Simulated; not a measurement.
**Run report: SiC$_{20}$, single-point calculation (part 1 of 2)**

The run: single-point calculation of SiC$_{20}$ (slab, 21 atoms in the cell). Method and program: DFT PBE+D3(BJ), scalar-relativistic, plane waves, PAW, PAW set soft_1, no spin polarisation.

The structure derives from an entry of the Crystallography Open Database. Figures and captions count atoms from 1; the log counts them from 0 in places.

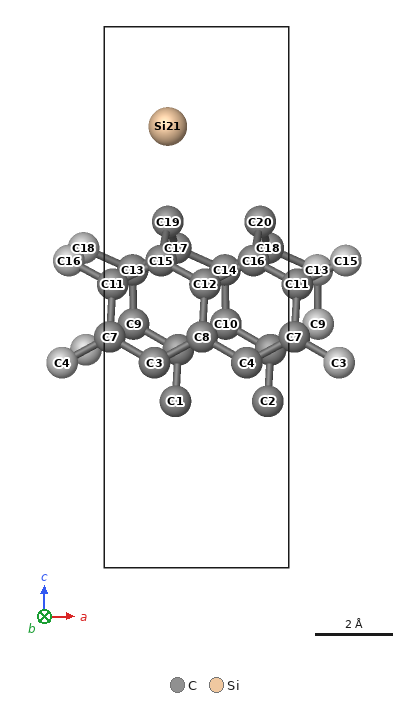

Fig. 1: The structure as given in the input (ball-and-stick view of the cell of the calculation, with the vacuum cut short, along the b axis; neighbours outside the cell are drawn fainter; atoms are numbered from 1 in the order of the input).

## The input
```yaml
crystal:
  lattice:
    - [4.9300510483, 0.0, 0.0]
    - [-1.2325127621, 7.0736882673, 0.0]
    - [0.0, 0.0, 22.1293523549]
  atoms:
    - { symbol: C, position: [0.3858166895, 0.5432667578, 0.1807554029] }
    - { symbol: C, position: [0.8858166895, 0.5432667578, 0.1807554029] }
    - { symbol: C, position: [0.2722014076, 0.0888056305, 0.226740459] }
    - { symbol: C, position: [0.7722014076, 0.0888056305, 0.226740459] }
    - { symbol: C, position: [0.4009962183, 0.6039848731, 0.2420688497] }
    - { symbol: C, position: [0.9009962183, 0.6039848731, 0.2420688497] }
    - { symbol: C, position: [0.0297911243, 0.1191644973, 0.2573972018] }
    - { symbol: C, position: [0.5297911243, 0.1191644973, 0.2573972018] }
    - { symbol: C, position: [0.1585861258, 0.6343445031, 0.2727255152] }
    - { symbol: C, position: [0.6585861258, 0.6343445031, 0.2727255152] }
    - { symbol: C, position: [0.0461074868, 0.1844301691, 0.3199090572] }
    - { symbol: C, position: [0.5461074868, 0.1844301691, 0.3199090572] }
    - { symbol: C, position: [0.1537589873, 0.6150359018, 0.3368154657] }
    - { symbol: C, position: [0.6537589873, 0.6150359018, 0.3368154657] }
    - { symbol: C, position: [0.3084764848, 0.2339064522, 0.3480645378] }
    - { symbol: C, position: [0.8084764848, 0.2339064522, 0.3480645378] }
    - { symbol: C, position: [0.3880568074, 0.5522270554, 0.3629961795] }
    - { symbol: C, position: [0.8880568074, 0.5522270554, 0.3629961795] }
    - { symbol: C, position: [0.3445502047, 0.3782016492, 0.3944694004] }
    - { symbol: C, position: [0.8445502047, 0.3782016492, 0.3944694004] }
    - { symbol: Si, position: [0.3445502047, 1.1282016492, 0.5074415272] }
basis:
  ecutwfc: 420
kpoints:
  mp_grid: { grid: [6, 4, 1] }
hamiltonian:
  xc: pbe
  pseudopotentials: { kind: paw, paw: { folder: soft_1 } }
  dispersion: d3bj
scf:
  occupations: { method: gaussian, width: 0.1 }
output:
  forces: true
  eigenvalues: true
  write_density: true
  write_potential: true
  elf: true
  volumetric_format: npy
efield:
  axis: 3
  dipole_correction: true
  ramp_width: 0.04
```

Run as:
```bash
dft run input.yaml --threads 4 --pin off --max-ram 12288MiB --backend cpu --events-out ev --progress --plain --runs-dir out
```

## Output
```
Engine: dft, x86_64-unknown-linux-gnu
Pseudopotentials: kind: paw
Pseudopotential: C, paw, valence charge 4, recommended cutoff 420 eV (normal), [file]
Pseudopotential: Si, paw, valence charge 4, recommended cutoff 420 eV (normal), [file]
Functional definition: PBE
  parameter kappa = 0.804
  parameter beta = 0.06672455060314922
  exchange = pbe_x(kappa = kappa, mu = beta*pi^2/3)
  correlation = pbe_c(beta = beta)
Crystal: 21 atoms, lattice volume = 771.731 Å³
Basis set: ecut = 420 eV, 15071 PW (Γ), exchange–correlation on 72×96×300 points (8 copies of the dense FFT grid, shifted against one another)
Bands: 63, of which v1, the nominal top of the filled ones, is band 42 counted from 1 (41 counted from 0)
Symmetry: 1 space group operations
Space group: P1 (ITA 1), of the structure as read, at distance tolerance 9.2e-5 Å
k-points: 14 of 24 (time reversal used)
Non-local potential: C, projectors of the file, l = 0: 2, l = 1: 2, l = 2: 1
Non-local potential: Si, projectors of the file, l = 0: 2, l = 1: 2, l = 2: 1
PAW form: soft (Blöchl's): semilocal exchange-correlation on the pseudo side does not see the compensation charge
PAW one-centre angular grid: C, 110 points (default); XC on 64 Gauss nodes
PAW one-centre angular grid: Si, 110 points (default); XC on 64 Gauss nodes
Initial wavefunctions: pseudopotential atomic-orbital guess
Functional: x = pbe(κ = 0.804, μ = 0.2195149727645171), c = pbe(β = 0.06672455060314922)
SCF iter   1: F=—  HF=-5644.678942 eV  |F-HF|=—  |Δ(HF+E_count)|=         —  Δρ=6.50e-2  dr2=7.20e1  ethr=3.10e-3  p=0.000 e·Å  D=2.13e-8 V/Å  ΔV_dip=-0.00 eV  dr2_dipole=1.58e1  V_vac-E_F(+/−)=7.91/7.91 eV  ⟨swp⟩=11.8  Hψ=5431  notcnv=0  defer=73
efield: sawtooth ramp at fractional position 0.8241 (placed from the atoms, in the widest stretch of the axis that holds none; the zero of the levels goes with the place), width 0.0400; the density the first Hamiltonian is built on has a dipole p = 0.000 e·Å; the dipole correction subtracts the counter field D = 2.13e-8 V/Å, which shifts the + side's vacuum level by -0.00 eV against the − side's; the planar-averaged density in the ramp window peaks in size at 1.6e-7 e/Å³
preconditioner: auto → LDOS  [metal: Δε(μ)=0.037 eV  Ē_g=12.595 eV  σ=0.100 eV  W_gap=0.21  n_scr=90 (ndim 8)  ℏωp=12.0 eV  f_vac=0.605  D(μ)=2.99/eV (n_scr^D=4)  β→1.0]
SCF iter   2: F=—  HF=-6422.920254 eV  |F-HF|=—  |Δ(HF+E_count)|=    7.78e2  Δρ=3.09e-1  dr2=2.97e4  ethr=3.10e-3  p=6.269 e·Å  D=1.47e0 V/Å  ΔV_dip=-32.53 eV  dr2_dipole=2.68e4  V_vac-E_F(+/−)=-11.83/20.70 eV  ⟨swp⟩=36.1  Hψ=29408  notcnv=0  defer=218  recentre
SCF iter   3: F=—  HF=-5642.055733 eV  |F-HF|=—  |Δ(HF+E_count)|=    7.81e2  Δρ=5.84e-2  dr2=6.48e1  ethr=3.10e-3  p=0.023 e·Å  D=5.47e-3 V/Å  ΔV_dip=-0.12 eV  dr2_dipole=1.56e1  V_vac-E_F(+/−)=7.75/7.86 eV  ⟨swp⟩=19.9  Hψ=13795  notcnv=0  defer=169
SCF iter   4: F=—  HF=-5638.440913 eV  |F-HF|=—  |Δ(HF+E_count)|=    3.61e0  Δρ=5.42e-2  dr2=5.42e1  ethr=3.10e-3  p=-0.020 e·Å  D=-4.62e-3 V/Å  ΔV_dip=0.10 eV  dr2_dipole=1.37e1  V_vac-E_F(+/−)=7.98/7.89 eV  ⟨swp⟩=7.1  Hψ=1885  notcnv=0  defer=164
SCF iter   5: F=—  HF=-5632.791333 eV  |F-HF|=—  |Δ(HF+E_count)|=    5.65e0  Δρ=4.44e-2  dr2=2.48e1  ethr=3.10e-3  p=0.112 e·Å  D=2.62e-2 V/Å  ΔV_dip=-0.58 eV  dr2_dipole=5.21e0  V_vac-E_F(+/−)=7.47/8.08 eV  ⟨swp⟩=5.8  Hψ=2173  notcnv=0  defer=177
SCF iter   6: F=—  HF=-5646.456915 eV  |F-HF|=—  |Δ(HF+E_count)|=    1.37e1  Δρ=5.76e-2  dr2=2.47e2  ethr=3.10e-3  p=0.339 e·Å  D=7.95e-2 V/Å  ΔV_dip=-1.76 eV  dr2_dipole=8.97e1  V_vac-E_F(+/−)=7.37/9.17 eV  ⟨swp⟩=11.2  Hψ=3287  notcnv=0  defer=153  recentre
SCF iter   7: F=—  HF=-5650.365784 eV  |F-HF|=—  |Δ(HF+E_count)|=    3.91e0  Δρ=5.75e-2  dr2=2.58e2  ethr=3.10e-3  p=0.438 e·Å  D=1.03e-1 V/Å  ΔV_dip=-2.27 eV  dr2_dipole=9.40e1  V_vac-E_F(+/−)=6.82/9.15 eV  ⟨swp⟩=4.9  Hψ=1572  notcnv=0  defer=172
SCF iter   8: F=—  HF=-5629.122394 eV  |F-HF|=—  |Δ(HF+E_count)|=    2.12e1  Δρ=2.97e-2  dr2=5.22e1  ethr=3.10e-3  p=0.397 e·Å  D=9.31e-2 V/Å  ΔV_dip=-2.06 eV  dr2_dipole=1.82e1  V_vac-E_F(+/−)=5.63/7.71 eV  ⟨swp⟩=5.1  Hψ=1829  notcnv=0  defer=192
SCF iter   9: F=—  HF=-5628.413092 eV  |F-HF|=—  |Δ(HF+E_count)|=   7.09e-1  Δρ=1.67e-2  dr2=5.20e0  ethr=3.10e-3  p=0.375 e·Å  D=8.79e-2 V/Å  ΔV_dip=-1.94 eV  dr2_dipole=1.51e-1  V_vac-E_F(+/−)=5.54/7.50 eV  ⟨swp⟩=5.8  Hψ=1550  notcnv=0  defer=156
SCF iter  10: F=—  HF=-5628.545156 eV  |F-HF|=—  |Δ(HF+E_count)|=   1.32e-1  Δρ=1.34e-2  dr2=1.67e1  ethr=3.10e-3  p=0.384 e·Å  D=9.01e-2 V/Å  ΔV_dip=-1.99 eV  dr2_dipole=7.79e0  V_vac-E_F(+/−)=5.11/7.11 eV  ⟨swp⟩=3.6  Hψ=995  notcnv=0  defer=155  recentre
SCF iter  11: F=—  HF=-5628.621418 eV  |F-HF|=—  |Δ(HF+E_count)|=   7.63e-2  Δρ=1.47e-2  dr2=1.84e1  ethr=3.10e-3  p=0.484 e·Å  D=1.13e-1 V/Å  ΔV_dip=-2.51 eV  dr2_dipole=7.98e0  V_vac-E_F(+/−)=4.55/7.06 eV  ⟨swp⟩=2.2  Hψ=1198  notcnv=0  defer=153
SCF iter  12: F=—  HF=-5628.204251 eV  |F-HF|=—  |Δ(HF+E_count)|=   4.17e-1  Δρ=4.44e-3  dr2=7.60e-1  ethr=3.10e-3  p=0.585 e·Å  D=1.37e-1 V/Å  ΔV_dip=-3.04 eV  dr2_dipole=2.62e-1  V_vac-E_F(+/−)=4.24/7.28 eV  ⟨swp⟩=1.2  Hψ=733  notcnv=0  defer=153
SCF iter  13: F=—  HF=-5628.260792 eV  |F-HF|=—  |Δ(HF+E_count)|=   5.65e-2  Δρ=1.17e-2  dr2=1.01e1  ethr=9.05e-4  p=0.614 e·Å  D=1.44e-1 V/Å  ΔV_dip=-3.19 eV  dr2_dipole=3.91e0  V_vac-E_F(+/−)=4.22/7.41 eV  ⟨swp⟩=2.4  Hψ=1109  notcnv=0  defer=155  recentre
SCF iter  14: F=—  HF=-5628.176377 eV  |F-HF|=—  |Δ(HF+E_count)|=   8.44e-2  Δρ=4.21e-3  dr2=1.13e0  ethr=9.05e-4  p=0.578 e·Å  D=1.35e-1 V/Å  ΔV_dip=-3.00 eV  dr2_dipole=5.29e-1  V_vac-E_F(+/−)=4.31/7.31 eV  ⟨swp⟩=1.2  Hψ=765  notcnv=0  defer=154
SCF iter  15: F=—  HF=-5628.214410 eV  |F-HF|=—  |Δ(HF+E_count)|=   3.80e-2  Δρ=8.88e-3  dr2=5.23e0  ethr=9.05e-4  p=0.593 e·Å  D=1.39e-1 V/Å  ΔV_dip=-3.08 eV  dr2_dipole=2.14e0  V_vac-E_F(+/−)=4.22/7.30 eV  ⟨swp⟩=1.0  Hψ=893  notcnv=0  defer=154  recentre
SCF iter  16: F=—  HF=-5628.166175 eV  |F-HF|=—  |Δ(HF+E_count)|=   4.82e-2  Δρ=1.69e-3  dr2=3.34e-1  ethr=9.05e-4  p=0.631 e·Å  D=1.48e-1 V/Å  ΔV_dip=-3.27 eV  dr2_dipole=1.40e-1  V_vac-E_F(+/−)=4.09/7.36 eV  ⟨swp⟩=1.0  Hψ=797  notcnv=0  defer=154
SCF iter  17: F=—  HF=-5628.169256 eV  |F-HF|=—  |Δ(HF+E_count)|=   3.08e-3  Δρ=3.24e-3  dr2=7.87e-1  ethr=3.98e-4  p=0.615 e·Å  D=1.44e-1 V/Å  ΔV_dip=-3.19 eV  dr2_dipole=3.42e-1  V_vac-E_F(+/−)=4.12/7.31 eV  ⟨swp⟩=1.0  Hψ=715  notcnv=0  defer=154  recentre
SCF iter  18: F=—  HF=-5628.162306 eV  |F-HF|=—  |Δ(HF+E_count)|=   6.95e-3  Δρ=4.02e-4  dr2=4.93e-3  ethr=3.98e-4  p=0.625 e·Å  D=1.47e-1 V/Å  ΔV_dip=-3.24 eV  dr2_dipole=1.91e-3  V_vac-E_F(+/−)=4.09/7.33 eV  ⟨swp⟩=1.0  Hψ=853  notcnv=0  defer=154
SCF iter  19: F=—  HF=-5628.162376 eV  |F-HF|=—  |Δ(HF+E_count)|=   6.98e-5  Δρ=4.66e-4  dr2=1.43e-2  ethr=5.87e-6  p=0.627 e·Å  D=1.47e-1 V/Å  ΔV_dip=-3.25 eV  dr2_dipole=6.29e-3  V_vac-E_F(+/−)=4.08/7.33 eV  ⟨swp⟩=1.0  Hψ=778  notcnv=0  defer=154
SCF iter  20: F=—  HF=-5628.162266 eV  |F-HF|=—  |Δ(HF+E_count)|=   1.10e-4  Δρ=1.48e-4  dr2=1.52e-3  ethr=5.87e-6  p=0.628 e·Å  D=1.47e-1 V/Å  ΔV_dip=-3.26 eV  dr2_dipole=7.16e-4  V_vac-E_F(+/−)=4.08/7.34 eV  ⟨swp⟩=1.0  Hψ=715  notcnv=0  defer=154
SCF iter  21: F=—  HF=-5628.162254 eV  |F-HF|=—  |Δ(HF+E_count)|=   1.27e-5  Δρ=3.66e-5  dr2=6.30e-5  ethr=1.81e-6  p=0.628 e·Å  D=1.47e-1 V/Å  ΔV_dip=-3.26 eV  dr2_dipole=3.29e-5  V_vac-E_F(+/−)=4.08/7.34 eV  ⟨swp⟩=1.0  Hψ=715  notcnv=0  defer=154
SCF iter  22: F=—  HF=-5628.162388 eV  |F-HF|=—  |Δ(HF+E_count)|=   1.34e-4  Δρ=1.49e-5  dr2=3.24e-6  ethr=7.50e-8  p=0.629 e·Å  D=1.47e-1 V/Å  ΔV_dip=-3.26 eV  dr2_dipole=2.20e-7  V_vac-E_F(+/−)=4.08/7.34 eV  ⟨swp⟩=2.4  Hψ=1024  notcnv=0  defer=154
SCF iter  23: F=—  HF=-5628.162389 eV  |F-HF|=—  |Δ(HF+E_count)|=   9.81e-7  Δρ=9.01e-6  dr2=2.10e-6  ethr=3.86e-9  p=0.629 e·Å  D=1.48e-1 V/Å  ΔV_dip=-3.26 eV  dr2_dipole=4.68e-7  V_vac-E_F(+/−)=4.08/7.34 eV  ⟨swp⟩=2.1  Hψ=1053  notcnv=0  defer=154
SCF iter  24: F=—  HF=-5628.162389 eV  |F-HF|=—  |Δ(HF+E_count)|=   3.33e-7  Δρ=4.03e-6  dr2=4.49e-7  ethr=2.50e-9  p=0.629 e·Å  D=1.48e-1 V/Å  ΔV_dip=-3.26 eV  dr2_dipole=9.69e-8  V_vac-E_F(+/−)=4.08/7.34 eV  ⟨swp⟩=1.1  Hψ=716  notcnv=0  defer=154
SCF iter  25: F=-5628.162389 eV  HF=-5628.162389 eV  |F-HF|=1.09e-7  |Δ(HF+E_count)|=   2.26e-7  Δρ=1.59e-6  dr2=2.79e-8  ethr=1.19e-10  p=0.629 e·Å  D=1.48e-1 V/Å  ΔV_dip=-3.27 eV  dr2_dipole=3.72e-9  V_vac-E_F(+/−)=4.08/7.34 eV  ⟨swp⟩=39.0  Hψ=12939  notcnv=0
SCF 1 converged in 25 iterations: F = -5628.162389 eV  dr2 = 2.79e-8
  greatest PAW one-centre occupation: 0.760 electrons in one spin orbital (limit 2), on the Si atom at site 20 (counted from 0), in its partial waves of l = 0
```

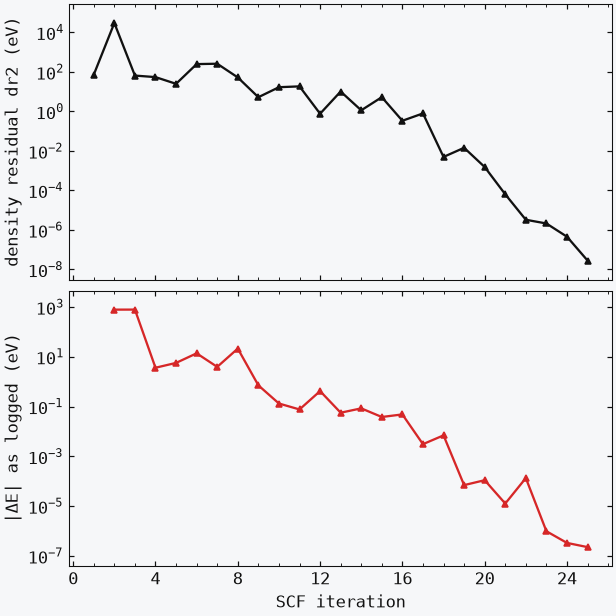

Fig. 2: Convergence of the self-consistent field: density residual dr2 and size of the energy change against the SCF iteration. The residual falls unevenly and jumps up by a factor of two or more 7 times on the way down.

The PBE+D3(BJ) single point behind this (21 atoms in its input) needed 49 s of wall time on 4 threads of Intel Xeon Platinum 8488C (Sapphire Rapids), with a peak memory of 1.6 GiB. The host was shared, so the time is rough. The program was a development build.
